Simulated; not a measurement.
# W_Al (+1) in a 72-atom cell of AlN (P6_3mc)

Wanted: the geometry of W_Al at charge +1 in AlN (P6_3mc), and the states that it brings. We take a cell of 72 host atoms with 1 Al taken out and 1 W put in.

Main program and level: unnamed code; plane-wave PAW DFT, r2SCAN; relaxation and single points of a defect supercell at fixed charge in a uniform background.

## Step 1: Set-up

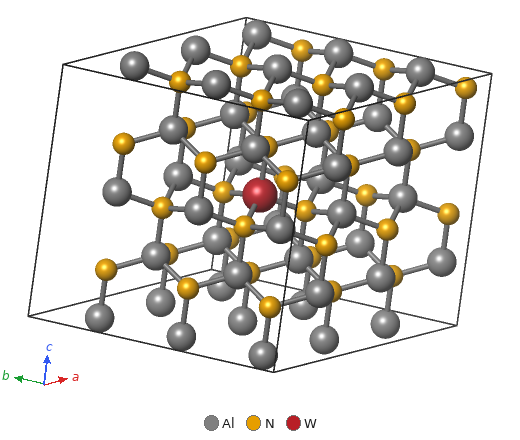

The starting structure, seen from a free direction (aluminium grey, nitrogen orange, tungsten red). Some periodic images of atoms are drawn too.

The cell holds 72 atoms: 35 Al, 36 N and 1 W. Its edges and angles: a = 9.320 Å, b = 9.320 Å, c = 9.956 Å, α = 90.0°, β = 90.0°, γ = 120.0°. It derives from AlN (space group P6_3mc). Nearest the centre at fractional (0.444, 0.556, 0.500): W34 at 0.00 Å, N11 at 1.89 Å, N43 at 1.89 Å, N35 at 1.89 Å, N40 at 1.90 Å, Al9 at 3.07 Å, Al13 at 3.07 Å, Al41 at 3.07 Å. The cell carries charge +1.

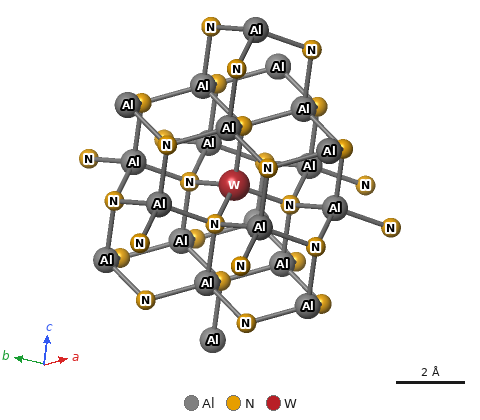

The atoms within 5 Å of the centre.

Coordinates:

```xyz
72
Lattice="9.3196 0.0000 0.0000 -4.6598 8.0710 0.0000 0.0000 0.0000 9.9565" Properties=species:S:1:pos:R:3 pbc="T T T"
Al    1.5533    0.8968    2.4852
Al    0.0000    1.7936    4.9743
N     1.5533    0.8968    4.3848
N     0.0000    1.7936    1.8957
Al    1.5533    0.8968    7.4634
Al    0.0000    1.7936    9.9525
N     1.5533    0.8968    9.3631
N     0.0000    1.7936    6.8739
Al    0.0000    3.5871    2.4852
Al   -1.5533    4.4839    4.9743
N     0.0000    3.5871    4.3848
N    -1.5533    4.4839    1.8957
Al    0.0000    3.5871    7.4634
Al   -1.5533    4.4839    9.9525
N     0.0000    3.5871    9.3631
N    -1.5533    4.4839    6.8739
Al   -1.5533    6.2774    2.4852
Al   -3.1065    7.1742    4.9743
N    -1.5533    6.2774    4.3848
N    -3.1065    7.1742    1.8957
Al   -1.5533    6.2774    7.4634
Al   -3.1065    7.1742    9.9525
N    -1.5533    6.2774    9.3631
N    -3.1065    7.1742    6.8739
Al    4.6598    0.8968    2.4852
Al    3.1065    1.7936    4.9743
N     4.6598    0.8968    4.3848
N     3.1065    1.7936    1.8957
Al    4.6598    0.8968    7.4634
Al    3.1065    1.7936    9.9525
N     4.6598    0.8968    9.3631
N     3.1065    1.7936    6.8739
Al    3.1065    3.5871    2.4852
W     1.5533    4.4839    4.9743
N     3.1065    3.5871    4.3848
N     1.5533    4.4839    1.8957
Al    3.1065    3.5871    7.4634
Al    1.5533    4.4839    9.9525
N     3.1065    3.5871    9.3631
N     1.5533    4.4839    6.8739
Al    1.5533    6.2774    2.4852
Al    0.0000    7.1742    4.9743
N     1.5533    6.2774    4.3848
N     0.0000    7.1742    1.8957
Al    1.5533    6.2774    7.4634
Al    0.0000    7.1742    9.9525
N     1.5533    6.2774    9.3631
N     0.0000    7.1742    6.8739
Al    7.7663    0.8968    2.4852
Al    6.2130    1.7936    4.9743
N     7.7663    0.8968    4.3848
N     6.2130    1.7936    1.8957
Al    7.7663    0.8968    7.4634
Al    6.2130    1.7936    9.9525
N     7.7663    0.8968    9.3631
N     6.2130    1.7936    6.8739
Al    6.2130    3.5871    2.4852
Al    4.6598    4.4839    4.9743
N     6.2130    3.5871    4.3848
N     4.6598    4.4839    1.8957
Al    6.2130    3.5871    7.4634
Al    4.6598    4.4839    9.9525
N     6.2130    3.5871    9.3631
N     4.6598    4.4839    6.8739
Al    4.6598    6.2774    2.4852
Al    3.1065    7.1742    4.9743
N     4.6598    6.2774    4.3848
N     3.1065    7.1742    1.8957
Al    4.6598    6.2774    7.4634
Al    3.1065    7.1742    9.9525
N     4.6598    6.2774    9.3631
N     3.1065    7.1742    6.8739
```

Screening for the image-charge correction: ε∞ = (4.49, 4.49, 4.72), ε0 = (8.15, 8.15, 9.65), computed on the host (DFPT, PBEsol, on the r2SCAN cell), and a cell off the functional's own equilibrium shifts the ionic part.

The cell's shortest repeat is 9.3 Å.

Spin is on, and the cell's moment is fixed at 2 μB.

## Step 2: Relaxation, r2SCAN

Random displacements of about 0.05 Å break the site symmetry at the start, so that the relaxation can reach a distorted minimum if there is one. Forces are taken at one point at (¼, ¼, ¼). The cell holds 1 electron fewer than the neutral one, with a uniform background that keeps it neutral on the whole. The moment is locked at 2 μB to get this spin state; other moments, where tried, are runs of their own.

Input file qp1_M2.relax/input.yaml:

```yaml
crystal:
  lattice:
    - [9.31956554, 9.0e-08, 0.0]
    - [-4.65978284, 8.07098046, 0.0]
    - [0.0, 0.0, 9.95647772]
  atoms:
    - { symbol: Al, position: [0.22222222, 0.11111111, 0.24960167] }
    - { symbol: Al, position: [0.11111111, 0.22222222, 0.49960167] }
    - { symbol: "N", position: [0.22222222, 0.11111111, 0.44039833] }
    - { symbol: "N", position: [0.11111111, 0.22222222, 0.19039833] }
    - { symbol: Al, position: [0.22222222, 0.11111111, 0.74960167] }
    - { symbol: Al, position: [0.11111111, 0.22222222, 0.99960167] }
    - { symbol: "N", position: [0.22222222, 0.11111111, 0.94039833] }
    - { symbol: "N", position: [0.11111111, 0.22222222, 0.69039833] }
    - { symbol: Al, position: [0.22222222, 0.44444444, 0.24960167] }
    - { symbol: Al, position: [0.11111111, 0.55555556, 0.49960167] }
    - { symbol: "N", position: [0.22222222, 0.44444444, 0.44039833] }
    - { symbol: "N", position: [0.11111111, 0.55555556, 0.19039833] }
    - { symbol: Al, position: [0.22222222, 0.44444444, 0.74960167] }
    - { symbol: Al, position: [0.11111111, 0.55555556, 0.99960167] }
    - { symbol: "N", position: [0.22222222, 0.44444444, 0.94039833] }
    - { symbol: "N", position: [0.11111111, 0.55555556, 0.69039833] }
    - { symbol: Al, position: [0.22222222, 0.77777778, 0.24960167] }
    - { symbol: Al, position: [0.11111111, 0.88888889, 0.49960167] }
    - { symbol: "N", position: [0.22222222, 0.77777778, 0.44039833] }
    - { symbol: "N", position: [0.11111111, 0.88888889, 0.19039833] }
    - { symbol: Al, position: [0.22222222, 0.77777778, 0.74960167] }
    - { symbol: Al, position: [0.11111111, 0.88888889, 0.99960167] }
    - { symbol: "N", position: [0.22222222, 0.77777778, 0.94039833] }
    - { symbol: "N", position: [0.11111111, 0.88888889, 0.69039833] }
    - { symbol: Al, position: [0.55555556, 0.11111111, 0.24960167] }
    - { symbol: Al, position: [0.44444444, 0.22222222, 0.49960167] }
    - { symbol: "N", position: [0.55555556, 0.11111111, 0.44039833] }
    - { symbol: "N", position: [0.44444444, 0.22222222, 0.19039833] }
    - { symbol: Al, position: [0.55555556, 0.11111111, 0.74960167] }
    - { symbol: Al, position: [0.44444444, 0.22222222, 0.99960167] }
    - { symbol: "N", position: [0.55555556, 0.11111111, 0.94039833] }
    - { symbol: "N", position: [0.44444444, 0.22222222, 0.69039833] }
    - { symbol: Al, position: [0.55555556, 0.44444444, 0.24960167] }
    - { symbol: W, position: [0.44444444, 0.55555556, 0.49960167], spin: 2.0 }
    - { symbol: "N", position: [0.55555556, 0.44444444, 0.44039833] }
    - { symbol: "N", position: [0.44444444, 0.55555556, 0.19039833] }
    - { symbol: Al, position: [0.55555556, 0.44444444, 0.74960167] }
    - { symbol: Al, position: [0.44444444, 0.55555556, 0.99960167] }
    - { symbol: "N", position: [0.55555556, 0.44444444, 0.94039833] }
    - { symbol: "N", position: [0.44444444, 0.55555556, 0.69039833] }
    - { symbol: Al, position: [0.55555556, 0.77777778, 0.24960167] }
    - { symbol: Al, position: [0.44444444, 0.88888889, 0.49960167] }
    - { symbol: "N", position: [0.55555556, 0.77777778, 0.44039833] }
    - { symbol: "N", position: [0.44444444, 0.88888889, 0.19039833] }
    - { symbol: Al, position: [0.55555556, 0.77777778, 0.74960167] }
    - { symbol: Al, position: [0.44444444, 0.88888889, 0.99960167] }
    - { symbol: "N", position: [0.55555556, 0.77777778, 0.94039833] }
    - { symbol: "N", position: [0.44444444, 0.88888889, 0.69039833] }
    - { symbol: Al, position: [0.88888889, 0.11111111, 0.24960167] }
    - { symbol: Al, position: [0.77777778, 0.22222222, 0.49960167] }
    - { symbol: "N", position: [0.88888889, 0.11111111, 0.44039833] }
    - { symbol: "N", position: [0.77777778, 0.22222222, 0.19039833] }
    - { symbol: Al, position: [0.88888889, 0.11111111, 0.74960167] }
    - { symbol: Al, position: [0.77777778, 0.22222222, 0.99960167] }
    - { symbol: "N", position: [0.88888889, 0.11111111, 0.94039833] }
    - { symbol: "N", position: [0.77777778, 0.22222222, 0.69039833] }
    - { symbol: Al, position: [0.88888889, 0.44444444, 0.24960167] }
    - { symbol: Al, position: [0.77777778, 0.55555556, 0.49960167] }
    - { symbol: "N", position: [0.88888889, 0.44444444, 0.44039833] }
    - { symbol: "N", position: [0.77777778, 0.55555556, 0.19039833] }
    - { symbol: Al, position: [0.88888889, 0.44444444, 0.74960167] }
    - { symbol: Al, position: [0.77777778, 0.55555556, 0.99960167] }
    - { symbol: "N", position: [0.88888889, 0.44444444, 0.94039833] }
    - { symbol: "N", position: [0.77777778, 0.55555556, 0.69039833] }
    - { symbol: Al, position: [0.88888889, 0.77777778, 0.24960167] }
    - { symbol: Al, position: [0.77777778, 0.88888889, 0.49960167] }
    - { symbol: "N", position: [0.88888889, 0.77777778, 0.44039833] }
    - { symbol: "N", position: [0.77777778, 0.88888889, 0.19039833] }
    - { symbol: Al, position: [0.88888889, 0.77777778, 0.74960167] }
    - { symbol: Al, position: [0.77777778, 0.88888889, 0.99960167] }
    - { symbol: "N", position: [0.88888889, 0.77777778, 0.94039833] }
    - { symbol: "N", position: [0.77777778, 0.88888889, 0.69039833] }
  host:
    repeats: [3, 3, 2]
    atoms:
      - { symbol: Al, position: [0.66666667, 0.33333333, 0.49920333] }
      - { symbol: Al, position: [0.33333333, 0.66666667, 0.99920333] }
      - { symbol: "N", position: [0.66666667, 0.33333333, 0.88079667] }
      - { symbol: "N", position: [0.33333333, 0.66666667, 0.38079667] }
total_charge: 1
basis:
  ecutwfc: 500
  xc_grid: 2
hamiltonian:
  xc: r2scan
  pseudopotentials: { kind: paw, paw: { folder: soft_1 } }
kpoints:
  mp_grid: { grid: [1, 1, 1], shift: [0.25, 0.25, 0.25] }
magnetization:
  spin_polarized: true
  initial_magnetization: 2
  spin_locking: { lock_magnetization: hard }
scf:
  occupations: { method: fixed }
  max_iter: 60
output:
  forces: true
  charged_corrections:
    epsilon: [4.49, 4.49, 4.72]
    static_epsilon: [8.15, 8.15, 9.65]
    defect_position: [0.444444, 0.555556, 0.499602]
relax:
  f_tol: 0.02
  max_steps: 80
  random_displacement: { amplitude: 0.05, seed: 3312 }
checkpoint:
  write: "../qp1_M2.relax.run"
  compress: false
  write_wavefunctions: true
  write_every: 100000
```

The run is started by

```bash
> dft run input.yaml --threads 8 --pin off --max-ram 15073MiB --backend cpu --events-out ev --progress --plain --runs-dir out
```

Numbers of over 12 decimals in the logs are rounded to 6 here.

The program printed:

```text
[... repeated set-up lines and file paths are left out, and long positions are rounded to six places ...]
Warning: This run holds its total moment fixed (magnetization.spin_locking.lock_magnetization: hard) and mixes its density by anderson or broyden (scf.mixing.algorithm, typed or taken by auto). [...]
Engine: dft, aarch64-unknown-linux-gnu
Pseudopotentials: kind: paw
Pseudopotential: Al, paw, valence charge 3, recommended cutoff 500 eV (meta_gga), soft_1/Al.paw
Pseudopotential: N, paw, valence charge 5, recommended cutoff 500 eV (meta_gga), soft_1/N.paw
Pseudopotential: W, paw, valence charge 14, recommended cutoff 500 eV (meta_gga), soft_1/W.paw
Functional definition: r2SCAN
  parameter k0 = 0.174
  parameter k1 = 0.065
  parameter a1 = 4.9479
  exchange = r2scan_x(k0 = k0, k1 = k1, a1 = a1)
  correlation = r2scan_c
Crystal: 72 atoms, lattice volume = 748.907 Å³
Basis set: ecut = 500 eV, 18913 PW (Γ), exchange–correlation on 144×144×150 points (8 copies of the dense FFT grid, shifted against one another)
Bands: 222, of which v1, the nominal top of the filled ones, is band 149 counted from 1 (148 counted from 0)
Symmetry: 1 space group operations
k-points: 1
Non-local potential: Al, projectors of the file, l = 0: 2, l = 1: 2, l = 2: 1
Non-local potential: N, projectors of the file, l = 0: 2, l = 1: 2, l = 2: 1
Non-local potential: W, projectors of the file, l = 0: 3, l = 1: 2, l = 2: 2, l = 3: 1
PAW form: soft (Blöchl's): semilocal exchange-correlation on the pseudo side does not see the compensation charge
PAW frozen core: Al, regenerated for the run's functional (the file was generated under x = pbe(κ = 0.804, μ = 0.219515), c = pbe(β = 0.066725))
PAW frozen core: N, regenerated for the run's functional (the file was generated under x = pbe(κ = 0.804, μ = 0.219515), c = pbe(β = 0.066725))
PAW frozen core: W, regenerated for the run's functional (the file was generated under x = pbe(κ = 0.804, μ = 0.219515), c = pbe(β = 0.066725))
PAW one-centre angular grid: Al, 302 points (default); XC on 160 Gauss nodes
PAW one-centre angular grid: N, 302 points (default); XC on 160 Gauss nodes
PAW one-centre angular grid: W, 590 points (default); XC on 160 Gauss nodes
Initial density: superposition of atomic densities (chi_scale 0.1, normalization cell, long waves kept (reshape's long-wave potential 0.05 eV rms))
Starting moments: Σ|m| = 2 μB on 1 of 72 sites
Initial wavefunctions: pseudopotential atomic-orbital guess
Functional: x = r2scan, c = r2scan; τ floored in thin density (d = 2e-4 eV/Å³)
SCF iter   1: F=—  HF=-43324.793907 eV  |F-HF|=—  |Δ(HF+E_count)|=         —  Δρ=7.03e-2 (↑7.03e-2 ↓6.99e-2)  dr2=1.78e2  dr2_τ=5.10e0  dr2_m=6.33e-1  M=2.000 μB ∫|m|=2.071 μB  β_m=1.20  ethr=3.10e-3  ⟨swp⟩=4.0  Hψ=1378  notcnv=0  defer=138
preconditioner: auto → Resta (q_TF=auto, 2.340 Å⁻¹)  ε∞=3.3  [insulator: Δε(μ)=0.647 eV  Ē_g=15.103 eV  n_scr=162 (ndim 8)  ℏωp=23.1 eV  f_vac=0.000  ε∞_Penn≈3.3]
spin=Collinear: Resta preconditioning applied to the charge; magnetization (m = ρ↑ − ρ↓) channel mixes plain (no charge-response kernel on spin).
SCF iter   2: F=—  HF=-43289.447204 eV  |F-HF|=—  |Δ(HF+E_count)|=    3.53e1  Δρ=3.58e-2 (↑3.58e-2 ↓3.56e-2)  dr2=4.73e1  dr2_τ=4.20e-1  dr2_m=8.49e-3  M=2.000 μB ∫|m|=2.110 μB  β_m=1.20  ethr=3.10e-3  ⟨swp⟩=3.0  Hψ=772  notcnv=0  defer=142  κ⁻¹=1.0e0(r=1)
SCF iter   3: F=—  HF=-43284.664069 eV  |F-HF|=—  |Δ(HF+E_count)|=    4.78e0  Δρ=1.80e-2 (↑1.78e-2 ↓1.80e-2)  dr2=6.15e0  dr2_τ=6.25e-2  dr2_m=7.86e-3  M=2.000 μB ∫|m|=2.133 μB  β_m=1.20  ethr=3.10e-3  ⟨swp⟩=2.5  Hψ=685  notcnv=0  defer=139  κ⁻¹=6.4e-2(r=2)
SCF iter   4: F=—  HF=-43285.303272 eV  |F-HF|=—  |Δ(HF+E_count)|=   6.39e-1  Δρ=1.20e-2 (↑1.20e-2 ↓1.19e-2)  dr2=2.19e0  dr2_τ=3.18e-2  dr2_m=1.08e-3  M=2.000 μB ∫|m|=2.132 μB  β_m=1.20  ethr=2.06e-3  ⟨swp⟩=2.0  Hψ=465  notcnv=0  defer=141  κ⁻¹=6.5e-3(r=3)
[...]
Magnetization: 2.0000 μB (150.0000 up, 148.0000 down)
Absolute magnetization: 2.1446 μB (∫|ρ↑−ρ↓|, with the PAW one-centre terms)
Spin contamination: 0.0082 ħ² per cell (⟨S²⟩ above its minimum at these occupations)
Per-site moments (μB) at R_I (Å): [(2.18314549476513e-5, 0.776713), (0.00251252, 0.767604), (-0.000375399, 0.776980), [... 69 left out ...]
Free energy (F): -43288.469489 eV
Harris-Foulkes:  -43288.469489 eV  (|F-HF|=9.20e-9)
Internal energy: -43288.469489 eV  (E = F + TS)
E sigma→0 (E₀):  -43288.469489 eV
Fermi energy:    9.629516 (↑ 9.629516, ↓ 6.968184) eV
--- Per-component energies (eV) ---
  E_band       = 190.823852
  E_kinetic    = 6070.128928
  E_local      = -9109.229890  (includes V_loc(G=0)·N_el)
  E_nonlocal   = 1536.791833
  E_hartree    = 3480.239028
  E_xc         = -3673.153198
  E_vxc        = -4452.751752  (∫ρ·V_xc dr)
  E_paw        = -29912.084704  (= ΣΔE_a)
  E_vpaw       = -1052.207980  (= ΣTr[D̂ρ^β])
  E_aug_tail   = 0.000511  (compensation charges beyond the density's cutoff)
  E_vtau       = 237.614650  (kinetic-family band-sum trace: ∫τ·v_τ [+ j·A + Jᵃ·Aᵃ] dr)
  E_ewald      = -11677.405728
  E_core_change = -3.756270  (= ΣΔE_core)
  E_smearing   = -0.000000  (= −TS)
  E_closure    = 0.000000  (closes the sum)
  E_deformation_potential = 17.553064  (in the stress; not in F)
  Σ components = -43288.469489   (vs F -43288.469489, Δ=0.00e0)
--- Forces (eV/Å), atoms counted from 1 ---
  atom   1  Al     0.00023438     0.00015101     0.00015160
  atom   2  Al    -0.00004103     0.00028216     0.00164947
  [... 6 atoms left out ...]
  atom   9  Al    -0.00079315     0.00017822     0.00034996
  [... 1 atom left out ...]
  atom  11  N      0.00121051     0.00035714     0.00091354
  [... 1 atom left out ...]
  atom  13  Al     0.00027838     0.00045080    -0.00115895
  [... 20 atoms left out ...]
  atom  34  W     -0.00257842     0.00066710     0.00066708
  atom  35  N     -0.00000681    -0.00017048     0.00014554
  [... 1 atom left out ...]
  atom  37  Al    -0.00051735     0.00042351    -0.00024377
  [... 2 atoms left out ...]
  atom  40  N      0.00059884     0.00016896     0.00121953
  atom  41  Al    -0.00008812     0.00042027     0.00085640
  [... 1 atom left out ...]
  atom  43  N      0.00016365    -0.00011803     0.00063157
  [... 1 atom left out ...]
  atom  45  Al     0.00005967    -0.00047135    -0.00077019
  [... 27 atoms left out ...]
  max |Σ_I F_I| component: 2.26e-2 eV/Å
--- Charged-cell corrections in eV (Makov–Payne, q = +1.000 e, ε = [8.150, 8.150, 9.650]) ---
  F (periodic)     = -43288.469489  (uncorrected; the corrections below are reported, never added to it)
  E_corr1          = +0.262777  (monopole, q²α_M/2ε̄L, of the cell on which ε is isotropic)
  F Makov-Payne    = -43288.206711  (F + E_corr1; no measured alignment; for a localised charge, not one spread in a band: unchecked)
  no potential alignment in this run, which stands beside a crystal: run the host's input off dft write-host-input, and read the two finished runs by dft place-levels (neither reads a slab, a wire or a sheet, whose cell leaves a vacuum)
--- Band table (eV) ---
  k-point 0 ↑: bands = ["-67.2506", "-31.1811", "-31.1776", "-31.0888", [... 214 left out ...] "18.0690", "18.1557", "18.1624", "18.2674"]
  k-point 0 ↓: bands = ["-66.4722", "-30.1890", "-30.1802", "-29.7247", [... 214 left out ...] "18.0860", "18.1769", "18.1976", "18.2983"]
--- Relaxed structure (7 steps of the walk, 7 accepted, 0 SCFs on fresh bases) ---
  F+E_penalty+E_count = -43288.46948881 eV   max|allowed force component| = 2.547e-3 eV/Å
  atoms:
    - { symbol: Al, position: [0.221829, 0.110524, 0.249551] }
    - { symbol: Al, position: [0.105755, 0.216249, 0.501983] }
    [... 6 atoms left out ...]
    - { symbol: Al, position: [0.215661, 0.441022, 0.244878] }
    [... 1 atom left out ...]
    - { symbol: N, position: [0.206480, 0.436733, 0.437278] }
    [... 1 atom left out ...]
    - { symbol: Al, position: [0.220603, 0.443407, 0.751660] }
    [... 20 atoms left out ...]
    - { symbol: W, position: [0.444589, 0.554816, 0.482559] }
    - { symbol: N, position: [0.563132, 0.436152, 0.437143] }
    [... 1 atom left out ...]
    - { symbol: Al, position: [0.556033, 0.443338, 0.751754] }
    [... 2 atoms left out ...]
    - { symbol: N, position: [0.444445, 0.554999, 0.690673] }
    - { symbol: Al, position: [0.558342, 0.783713, 0.244897] }
    [... 1 atom left out ...]
    - { symbol: N, position: [0.562685, 0.792936, 0.437335] }
    [... 1 atom left out ...]
    - { symbol: Al, position: [0.555994, 0.778808, 0.751658] }
    [... 27 atoms left out ...]
[key lines of the parts left out:]
SCF converged after 2 iterations
```

Wall time 1.9 min (8 threads of Arm Neoverse V1, shared host); peak memory 2.8 GiB.

Relaxation path:

```
step  energy less that of the first step (eV)  largest force component (eV/Å)
   1                                   0.0000                          4.7070
   2                                  -2.3648                          1.0838
   3                                  -2.9537                          0.2895
   4                                  -2.9647                          0.1230
   5                                  -2.9700                          0.0714
   6                                  -2.9705                          0.0371
   7                                  -2.9707                          0.0025
```

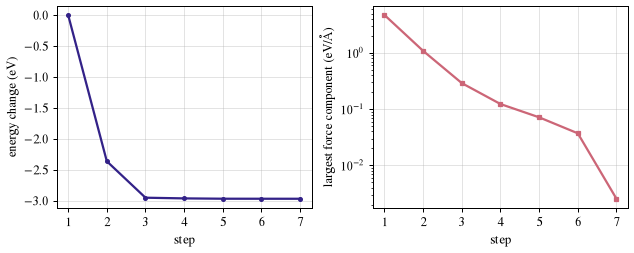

Energy and largest force along the relaxation.

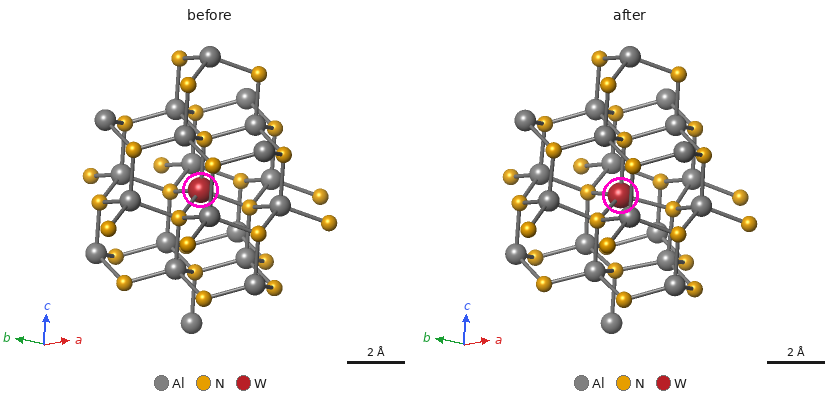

Before and after: the atoms that start within 5 Å of the centre. W34, which moves most, is ringed if it is among them.

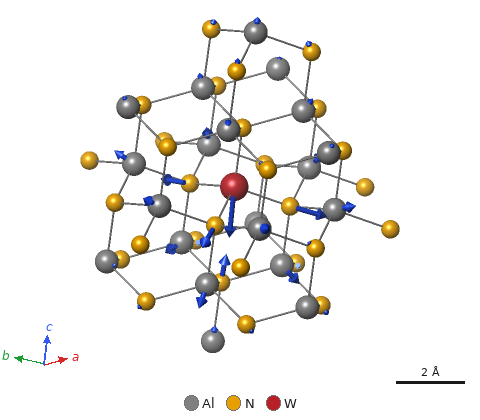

Displacements in the relaxation from the typed sites near the centre, exaggerated, the mean shift taken out; the longest in the cell stands for 0.17 Å.

The atoms that moved most (Å, from the sites as typed, ahead of the random displacement, the mean shift of all atoms taken out):

```
atom      dx      dy      dz  length
 W34   0.006  -0.003  -0.171   0.171
 N35   0.110  -0.064  -0.034   0.132
 N43  -0.003   0.125  -0.032   0.129
 N11  -0.110  -0.059  -0.033   0.129
 N36   0.003  -0.002   0.092   0.092
Al33   0.046  -0.027  -0.051   0.074
 Al9  -0.044  -0.025  -0.048   0.070
Al41  -0.001   0.051  -0.048   0.070
```

The largest force component ends at 0.0025 eV/Å, within the tolerance of 0.02 eV/Å. The energy fell by 2.97 eV, counted from the randomly displaced start.

Neighbours of W34 at the end:

```
atom  distance (Å)
 N35         1.967
 N43         1.974
 N11         1.974
 N40         2.072
 N36         2.815
Al33         3.000
Al41         3.002
 Al9         3.002
```

(Part 1 of 2 ends here.)

[Logs are printed without paths, hosts, clocks, repeated set-up lines and the standing remarks that a program may print on its own settings, such as how far it seeks lower states.]

[Hosts, paths, dates, database ids (printed as entryN), source tags and the programs' standing remarks are cut or masked in the printed files.]

[A defect's name tells the site on which it was built; relaxed atoms can leave that site.]

[For some hosts the program warned that the k-mesh of the response run may be too coarse for force constants and the static dielectric constant; such warnings are not shown here.]
